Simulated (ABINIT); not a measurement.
## Single-point calculation of ZrH$_{2}$

System: ZrH$_{2}$ (Fm-3m, 3 atoms in the cell).
Method: Kohn-Sham DFT of a periodic cell, LDA, PseudoDojo NC SR LDA v0.4.1 standard, no spin polarisation (ABINIT 10.8.3).

The structure derives from a Materials Project entry.

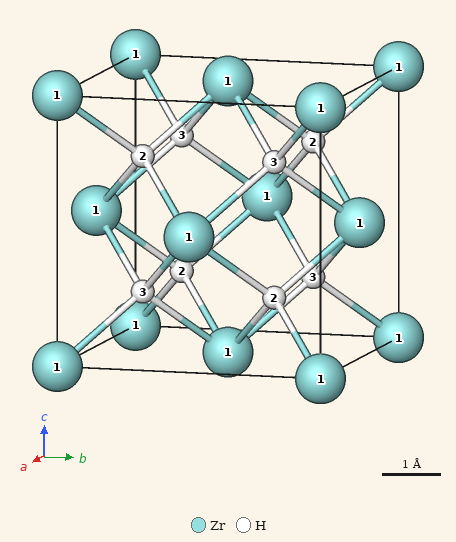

**Figure 1.** The structure (ball-and-stick view of the cell 4 times as large as that of the calculation, set on its symmetry axes, seen slightly off an axis; atoms are numbered from 1 in the order of the input). An atom can appear more than once, as a periodic image.

Input file
```
# Pseudopotentials
pp_dirpath "./"
pseudos "Zr.upf, H.upf"

# Structure
acell 3.3493203332 3.3493203332 3.3493203332 Angstrom
rprim
     0.0000000000     0.7071067812     0.7071067812
     0.7071067812     0.0000000000     0.7071067812
     0.7071067812     0.7071067812     0.0000000000
ntypat 2
znucl 40 1
natom 3
typat 1 2 2
xred
     0.0000000000     0.0000000000     0.0000000000
     0.2500000000     0.2500000000     0.2500000000
     0.7500000000     0.7500000000     0.7500000000
chkprim 0
chksymtnons 0
tolsym 1.0e-6

# Plane-wave basis
ecut 37.0

# k points
kptopt 1
ngkpt 8 8 8
nshiftk 1
shiftk 0.0 0.0 0.0

# Exchange and correlation
ixc 7

# Bands and occupations
nband 11
occopt 3
tsmear 0.05 eV

# SCF cycle
nstep 100
tolvrs 1.0e-10

# Output
iomode 3
prtwf 0
prteig 0
prtebands 0
enunit 1
prtden 1
prtvha 1
prtvclmb 1
prtpot 1
prtelf 1
```

Machine: 1 thread of Arm Neoverse V1, 24 GiB of memory available, shared host.

Launch command:
```bash
abinit run.abi > log 2>&1
```

Output
```
.Version 10.8.3 of ABINIT
 Symmetries : space group Fm -3 m (#225); Bravais cF (face-center cubic)
================================================================================
 Values of the parameters that define the memory need of the present run
     intxc =       0    ionmov =       0      iscf =       7    lmnmax =       6
     lnmax =       6     mgfft =      36  mpssoang =       3    mqgrid =    3001
     natom =       3  nloc_mem =       1    nspden =       1   nspinor =       1
    nsppol =       1      nsym =      48    n1xccc =    2501    ntypat =       2
    occopt =       3   xclevel =       1
       mpw =        1952          nfft =       46656          nkpt =          29
================================================================================
================================================================================

--------------------------------------------------------------------------------
------------- Echo of variables that govern the present computation ------------
--------------------------------------------------------------------------------
 -outvars: echo values of preprocessed input variables --------
            acell      6.3292981377E+00  6.3292981377E+00  6.3292981377E+00 Bohr
              amu      9.12240000E+01  1.00794000E+00
          chkprim           0
      chksymtnons           0
             ecut      3.70000000E+01 Hartree
           enunit           1
              ixc           7
         kptrlatt        8    0    0      0    8    0      0    0    8
          kptrlen      5.06343851E+01
            natom           3
            nband          11
            ngfft          36      36      36
             nkpt          29
            nstep         100
             nsym          48
           ntypat           2
           occopt           3
        prtebands           0
           prteig           0
           prtelf           1
           prtpot           1
         prtvclmb           1
           prtvha           1
            prtwf           0
            rprim      0.0000000000E+00  7.0710678120E-01  7.0710678120E-01
                       7.0710678120E-01  0.0000000000E+00  7.0710678120E-01
                       7.0710678120E-01  7.0710678120E-01  0.0000000000E+00
          spgroup         225
           tolsym      1.00000000E-06
           tolvrs      1.00000000E-10
           tsmear      1.83746611E-03 Hartree
            typat      1  2  2
           xangst      0.0000000000E+00  0.0000000000E+00  0.0000000000E+00
                       1.1841635600E+00  1.1841635600E+00  1.1841635600E+00
                       3.5524906800E+00  3.5524906800E+00  3.5524906800E+00
            xcart      0.0000000000E+00  0.0000000000E+00  0.0000000000E+00
                       2.2377448167E+00  2.2377448167E+00  2.2377448167E+00
                       6.7132344501E+00  6.7132344501E+00  6.7132344501E+00
             xred      0.0000000000E+00  0.0000000000E+00  0.0000000000E+00
                       2.5000000000E-01  2.5000000000E-01  2.5000000000E-01
                       7.5000000000E-01  7.5000000000E-01  7.5000000000E-01
            znucl       40.00000    1.00000

================================================================================

 chkinp: Checking input parameters for consistency.

================================================================================
== DATASET  1 ==================================================================

--- !DatasetInfo
iteration_state: {dtset: 1, }
dimensions: {natom: 3, nkpt: 29, mband: 11, nsppol: 1, nspinor: 1, nspden: 1, mpw: 1952, }
cutoff_energies: {ecut:  37.0, pawecutdg:  -1.0, }
electrons: {nelect:   1.40000000E+01, charge:   0.00000000E+00, occopt:   3.00000000E+00, tsmear:   1.83746611E-03, }
meta: {optdriver: 0, ionmov: 0, optcell: 0, iscf: 7, paral_kgb: 0, }
...

 Exchange-correlation functional for the present dataset will be:
  LDA: Perdew-Wang 92 LSD fit to Ceperley-Alder data - ixc=7
  J.P.Perdew and Y.Wang, PRB 45, 13244 (1992)

 Real(R)+Recip(G) space primitive vectors, cartesian coordinates (Bohr,Bohr^-1):
 R(1)=  0.0000000  4.4754896  4.4754896  G(1)= -0.1117196  0.1117196  0.1117196
 R(2)=  4.4754896  0.0000000  4.4754896  G(2)=  0.1117196 -0.1117196  0.1117196
 R(3)=  4.4754896  4.4754896  0.0000000  G(3)=  0.1117196  0.1117196 -0.1117196
 Unit cell volume ucvol=  1.7928818E+02 bohr^3
 Angles (23,13,12)=  6.00000000E+01  6.00000000E+01  6.00000000E+01 degrees

 getcut: wavevector=  0.0000  0.0000  0.0000  ngfft=  36  36  36
         ecut(hartree)=     37.000   => boxcut(ratio)=   2.07721

--- Pseudopotential description ------------------------------------------------
- pspini: atom type   1  psp file is ./Zr.upf
12 -1012 2 -1 1584                            pspcod,pspxc,lmax,lloc,mmax
     nproj     2     2     2

- pspini: atom type   2  psp file is ./H.upf
12 -1012 1 -1 1180                            pspcod,pspxc,lmax,lloc,mmax
     nproj     2     1     0

   2.74175321E+02                                ecore*ucvol(ha*bohr**3)
--------------------------------------------------------------------------------

================================================================================

--- !BeginCycle
iteration_state: {dtset: 1, }
solver: {iscf: 7, nstep: 100, nline: 4, wfoptalg: 0, }
tolerances: {tolvrs: 1.00E-10, }
...

     iter   Etot(hartree)      deltaE(h)  residm     vres2
 ETOT  1  -51.871821886972    -5.187E+01 7.533E-02 1.113E+02
 ETOT  2  -51.904128366163    -3.231E-02 5.722E-03 1.177E+01
 ETOT  3  -51.906022954131    -1.895E-03 7.265E-04 1.960E-02
 ETOT  4  -51.906025955481    -3.001E-06 3.699E-04 9.863E-04
 ETOT  5  -51.906026032804    -7.732E-08 1.425E-04 1.555E-06
 ETOT  6  -51.906026032954    -1.496E-10 9.951E-05 2.132E-08
 ETOT  7  -51.906026032956    -2.132E-12 5.714E-05 1.392E-11

 At SCF step    7       vres2   =  1.39E-11 < tolvrs=  1.00E-10 =>converged.

 Compute ELF
--------------------------------------------------------------------------------

 Compute kinetic energy density

 Compute gradient of the electron density
 Electron Localization Function (ELF) [min:0;max:1]
)     Maximum=    9.9892E-01  at reduced coord.    0.7500    0.7500    0.7500
)     Minimum=    5.1754E-07  at reduced coord.    0.0000    0.0000    0.0000
   Integrated=    6.9411E+01

--------------------------------------------------------------------------------
 End of ELF section

 Cartesian components of stress tensor (hartree/bohr^3)
  sigma(1 1)=  9.37752286E-07  sigma(3 2)=  0.00000000E+00
  sigma(2 2)=  9.37752286E-07  sigma(3 1)=  0.00000000E+00
  sigma(3 3)=  9.37752286E-07  sigma(2 1)=  0.00000000E+00

--- !ResultsGS
iteration_state: {dtset: 1, }
comment   : Summary of ground state results
lattice_vectors:
- [  0.0000000,   4.4754896,   4.4754896, ]
- [  4.4754896,   0.0000000,   4.4754896, ]
- [  4.4754896,   4.4754896,   0.0000000, ]
lattice_lengths: [   6.32930,    6.32930,    6.32930, ]
lattice_angles: [ 60.000,  60.000,  60.000, ] # degrees, (23, 13, 12)
lattice_volume:   1.7928818E+02
convergence: {deltae: -2.132E-12, res2:  1.392E-11, residm:  5.714E-05, diffor: null, }
etotal    :  -5.19060260E+01
entropy   :   0.00000000E+00
fermie    :   3.80079888E-01
cartesian_stress_tensor: # hartree/bohr^3
- [  9.37752286E-07,   0.00000000E+00,   0.00000000E+00, ]
- [  0.00000000E+00,   9.37752286E-07,   0.00000000E+00, ]
- [  0.00000000E+00,   0.00000000E+00,   9.37752286E-07, ]
pressure_GPa:  -2.7590E-02
xred      :
- [  0.0000E+00,   0.0000E+00,   0.0000E+00, Zr]
- [  2.5000E-01,   2.5000E-01,   2.5000E-01,  H]
- [  7.5000E-01,   7.5000E-01,   7.5000E-01,  H]
cartesian_forces: # hartree/bohr
- [ -0.00000000E+00,  -0.00000000E+00,  -0.00000000E+00, ]
- [ -0.00000000E+00,  -0.00000000E+00,  -0.00000000E+00, ]
- [ -0.00000000E+00,  -0.00000000E+00,  -0.00000000E+00, ]
force_length_stats: {min:   0.00000000E+00, max:   0.00000000E+00, mean:   0.00000000E+00, }
...

 Integrated electronic density in atomic spheres:
 ------------------------------------------------
 Atom  Sphere_radius  Integrated_density
    1        2.00000          8.41217499
    2        2.00000          1.70017831
    3        2.00000          1.70017831
================================================================================

 ----iterations are completed or convergence reached----

 Mean square residual over all n,k,spin=   56.163E-08; max=  57.142E-06
 reduced coordinates (array xred) for    3 atoms
       0.000000000000      0.000000000000      0.000000000000
       0.250000000000      0.250000000000      0.250000000000
       0.750000000000      0.750000000000      0.750000000000
 rms dE/dt=  0.0000E+00; max dE/dt=  0.0000E+00; dE/dt below (all hartree)
    1       0.000000000000      0.000000000000      0.000000000000
    2       0.000000000000      0.000000000000      0.000000000000
    3       0.000000000000      0.000000000000      0.000000000000

 cartesian coordinates (angstrom) at end:
    1      0.00000000000000     0.00000000000000     0.00000000000000
    2      1.18416356000838     1.18416356000838     1.18416356000838
    3      3.55249068002515     3.55249068002515     3.55249068002515

 cartesian forces (hartree/bohr) at end:
    1     -0.00000000000000    -0.00000000000000    -0.00000000000000
    2     -0.00000000000000    -0.00000000000000    -0.00000000000000
    3     -0.00000000000000    -0.00000000000000    -0.00000000000000
 frms,max,avg= 0.0000000E+00 0.0000000E+00   0.000E+00  0.000E+00  0.000E+00 h/b

 cartesian forces (eV/Angstrom) at end:
    1     -0.00000000000000    -0.00000000000000    -0.00000000000000
    2     -0.00000000000000    -0.00000000000000    -0.00000000000000
    3     -0.00000000000000    -0.00000000000000    -0.00000000000000
 frms,max,avg= 0.0000000E+00 0.0000000E+00   0.000E+00  0.000E+00  0.000E+00 e/A
 length scales=  6.329298137682  6.329298137682  6.329298137682 bohr
              =  3.349320333200  3.349320333200  3.349320333200 angstroms
 Fermi (or HOMO) energy (eV) =  10.34250   Average Vxc (eV)= -11.82319
 Eigenvalues (   eV  ) for nkpt=  29  k points:
 kpt#   1, nband= 11, wtk=  0.00195, kpt=  0.0000  0.0000  0.0000 (reduced coord)
 -38.69056  -16.45621  -16.45621  -16.45621    0.55968    9.13324    9.95868    9.95868
   9.95868   12.70287   12.70287
 prteigrs : prtvol=0 or 1, do not print more k-points.

--- !EnergyTerms
iteration_state     : {dtset: 1, }
comment             : Components of total free energy in Hartree
kinetic             :  1.56404225589215E+01
hartree             :  7.07633987601664E+00
xc                  : -1.07493078286078E+01
Ewald energy        : -3.96639425692043E+01
psp_core            :  1.52924369540474E+00
local_psp           : -3.07906718578145E+01
non_local_psp       :  5.05230454409824E+00
internal            : -5.19056115811855E+01
'-kT*entropy'       : -4.14451770441981E-04
total_energy        : -5.19060260329559E+01
total_energy_eV     : -1.41243492287671E+03
band_energy         : -5.24805347887981E+00
...

 Cartesian components of stress tensor (hartree/bohr^3)
  sigma(1 1)=  9.37752286E-07  sigma(3 2)=  0.00000000E+00
  sigma(2 2)=  9.37752286E-07  sigma(3 1)=  0.00000000E+00
  sigma(3 3)=  9.37752286E-07  sigma(2 1)=  0.00000000E+00

-Cartesian components of stress tensor (GPa)         [Pressure= -2.7590E-02 GPa]
- sigma(1 1)=  2.75896248E-02  sigma(3 2)=  0.00000000E+00
- sigma(2 2)=  2.75896248E-02  sigma(3 1)=  0.00000000E+00
- sigma(3 3)=  2.75896248E-02  sigma(2 1)=  0.00000000E+00

== END DATASET(S) ==============================================================
================================================================================

 -outvars: echo values of variables after computation  --------
            acell      6.3292981377E+00  6.3292981377E+00  6.3292981377E+00 Bohr
           etotal     -5.1906026033E+01
            fcart     -0.0000000000E+00 -0.0000000000E+00 -0.0000000000E+00
                      -0.0000000000E+00 -0.0000000000E+00 -0.0000000000E+00
                      -0.0000000000E+00 -0.0000000000E+00 -0.0000000000E+00
            rprim      0.0000000000E+00  7.0710678120E-01  7.0710678120E-01
                       7.0710678120E-01  0.0000000000E+00  7.0710678120E-01
                       7.0710678120E-01  7.0710678120E-01  0.0000000000E+00
           strten      9.3775228605E-07  9.3775228605E-07  9.3775228604E-07
                       0.0000000000E+00  0.0000000000E+00  0.0000000000E+00
           xangst      0.0000000000E+00  0.0000000000E+00  0.0000000000E+00
                       1.1841635600E+00  1.1841635600E+00  1.1841635600E+00
                       3.5524906800E+00  3.5524906800E+00  3.5524906800E+00
             xred      0.0000000000E+00  0.0000000000E+00  0.0000000000E+00
                       2.5000000000E-01  2.5000000000E-01  2.5000000000E-01
                       7.5000000000E-01  7.5000000000E-01  7.5000000000E-01
 Calculation completed.
```

Summary

```csv
quantity,value
outcome,converged
space group (tolerance 0.01 Å),Fm-3m (225)
electrons treated,14
free energy,−1412.4349 eV
Fermi energy,10.343 eV
gap on the k-point mesh,none (metallic)
pressure,−0.03 GPa
largest force (length of the vector),under 0.001 eV/Å
wall time,15 s
peak memory,0.07 GiB
```
